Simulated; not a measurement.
# Image charges in a defect calculation: V_F in BaF₂

An F vacancy (V_F) in BaF₂ (Fm3̄m), in a supercell of 54 atoms, by PBEsol. The same total energies are turned into formation energies twice: with the image charges screened by the host's static dielectric constant, and with the electronic dielectric constant.

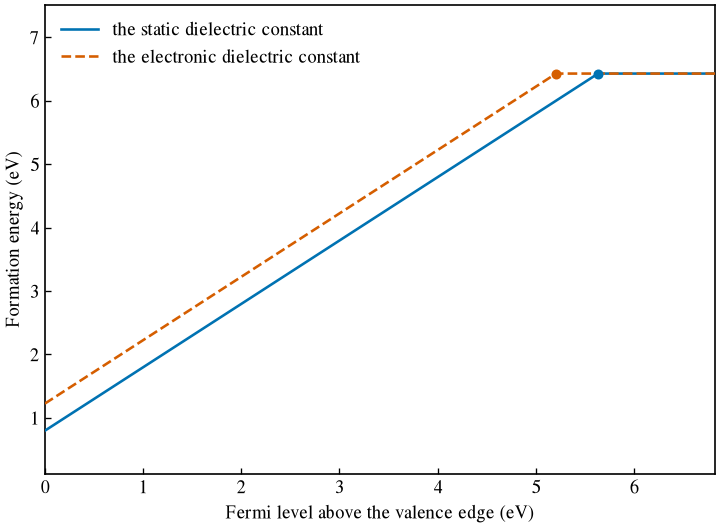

| charge state | static dielectric constant (eV) | the electronic dielectric constant (eV) | difference (eV) |
| --- | --- | --- | --- |
| +1 | 0.79 | 1.22 | 0.43 |
| 0 | 6.43 | 6.43 | 0.00 |

The ions were relaxed, so their share of the screening is missing; the state +1 shifts up by 0.43 eV, while the neutral one stays. ε(+1/0) moves from 5.63 to 5.21 eV above the valence edge. Energies are for the Fermi level at the valence edge, with pure elements as references. Charge state −1 is left out, since by one of the two corrections a carrier would sit in a band there.

Measured cost of this study's runs, whether or not they are used above, all on 4 threads of Arm Neoverse V2, shared host:

| run | level | formula | atoms | charge | k-mesh | cutoff | runs | wall time |
| --- | --- | --- | --- | --- | --- | --- | --- | --- |
| relaxation of atoms | PBEsol | Ba18F35 | 53 | -1 | 1×1×1 | 420 eV | 1 | 66 s |
| relaxation of atoms | PBEsol, spin-polarised | Ba18F35 | 53 | 0 | 1×1×1 | 420 eV | 1 | 2.3 min |
| relaxation of atoms | PBEsol | Ba18F35 | 53 | +1 | 1×1×1 | 420 eV | 1 | 59 s |
| relaxation of atoms | PBEsol, spin-polarised | Ba18F35 | 53 | -1 | 1×1×1 | 420 eV | 1 | 4.9 min |
| relaxation of atoms and bands | PBEsol | BaF2 | 3 | 0 | 2×3×3 | 420 eV | 1 | 3.8 s |
| SCF, from a saved state | PBEsol | Ba18F35 | 53 | -1 | 2×2×2 | 420 eV | 1 | 1.7 min |
| SCF, from a saved state | PBEsol, spin-polarised | Ba18F35 | 53 | 0 | 2×2×2 | 420 eV | 3 | 3.7 to 4.3 min each |
| SCF and fields at the nuclei, from a saved state | PBEsol, spin-polarised | Ba18F35 | 53 | 0 | 2×2×2 | 420 eV | 1 | 3.3 min |
| SCF, from a saved state | PBEsol | Ba18F35 | 53 | +1 | 2×2×2 | 420 eV | 1 | 87 s |
| SCF and fields at the nuclei, from a saved state | PBEsol, spin-polarised | Ba18F35 | 53 | -1 | 2×2×2 | 420 eV | 1 | 3.6 min |
| SCF and bands | PBEsol | BaF2 | 3 | 0 | 4×6×6 | 420 eV | 1 | 3.5 s |
| place-levels (post-processing) | PBEsol | Ba18F35 | 53 | 0 | – | – | 1 | 0.42 s |
| place-levels (post-processing) (altered settings) | PBEsol | Ba18F35 | 53 | 0 | – | – | 1 | 0.41 s |

Each time is that of one step. Some steps read the files of earlier runs, which need not all be listed here.
